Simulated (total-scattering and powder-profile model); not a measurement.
# How small crystallites broaden the lines of Bi₉Rh₂I₃

Bi₉Rh₂I₃, monoclinic, space group P2₁/m (No. 11); a = 8.150 Å, b = 13.897 Å, c = 9.250 Å and β = 111.0° (computed by DFT). The lines were simulated for Cu Kα₁ and Kα₂ radiation with everything equal but the crystallites: large ones, ones of 100 nm and 50 nm, and ones with a microstrain of 0.2 %. The left panel shows the shape that the simulation gives one line, without its neighbours; the right one shows the widths of all lines. All widths are those of the Kα₁ line alone; the Kα₂ line beside it widens the peak that is measured.

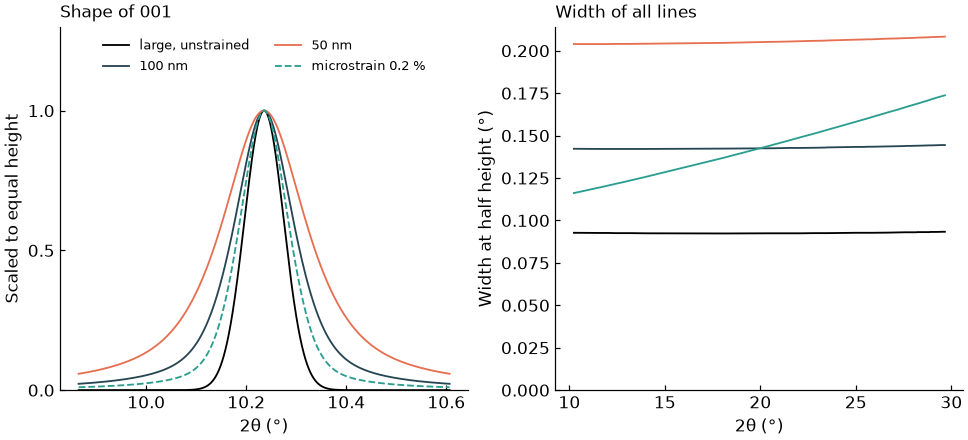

(001) at 10.2° is 0.093° wide for large, unstrained crystallites, which is the instrument's share, and 0.204° for crystallites of 50 nm. Scherrer's formula D = 0.9λ/(β cos θ), with the difference of 0.111° as β, gives 72 nm against the 50 nm put in; the two widths don't simply add, since the instrument's part is Gaussian and that of the size Lorentzian. Microstrain, a spread of the lattice constants, broadens lines by 4ε tan θ and so acts most at high angles (0.116° to 0.174° wide over this range at 0.2 %), while the size broadens them by 1/cos θ, nearly evenly at low angles. That difference tells the two apart. Whether Bi₉Rh₂I₃ takes this structure at room conditions isn't tested here.
